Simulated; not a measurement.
# Neighbours in LuBi₂ClO₄, shell by shell

LuBi₂ClO₄ (space group P4/mmm, No. 123), with a = 3.780 Å and c = 8.677 Å. Cell and atoms were relaxed with LDA.

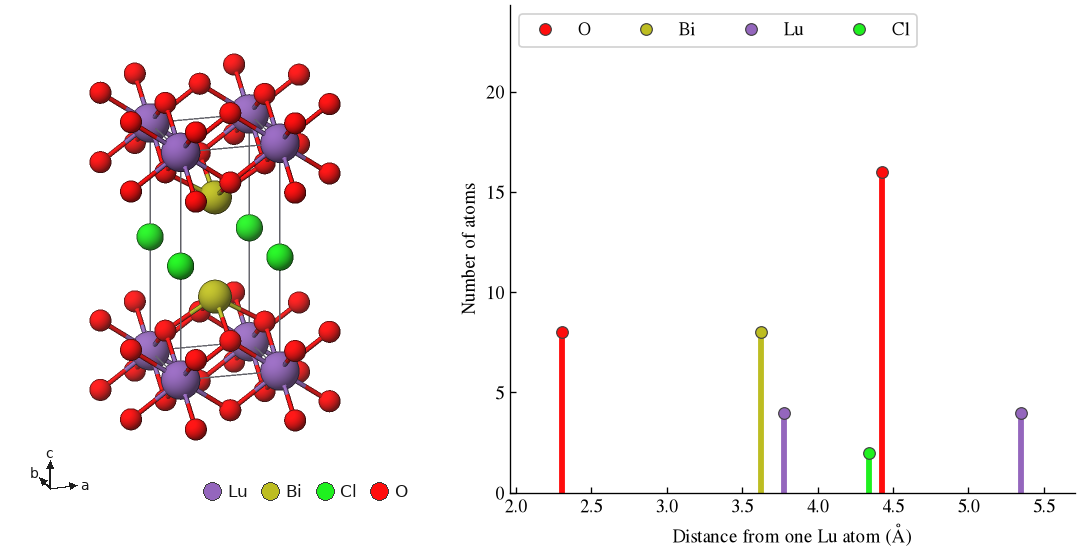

Counting outward from one Lu, the atoms come in shells: 8 O at 2.31 Å, 8 Bi at 3.63 Å, 4 Lu at 3.78 Å and 2 Cl at 4.34 Å. These are the distances at which a pair distribution function of the crystal peaks. The nearest other Lu atoms lie 3.78 Å away, 1.64 times as far as the first shell.

| distance (Å) | element | atoms |
| --- | --- | --- |
| 2.306 | O | 8 |
| 3.625 | Bi | 8 |
| 3.780 | Lu | 4 |
| 4.339 | Cl | 2 |
| 4.428 | O | 16 |
| 5.346 | Lu | 4 |

Measured cost: 8.4 s on 1 × NVIDIA GB200 with 16 threads of Arm Neoverse V2, shared host (cell relaxation, LDA, LuBi2ClO4, 8 atoms, k-mesh 8×8×4, cutoff 420 eV).
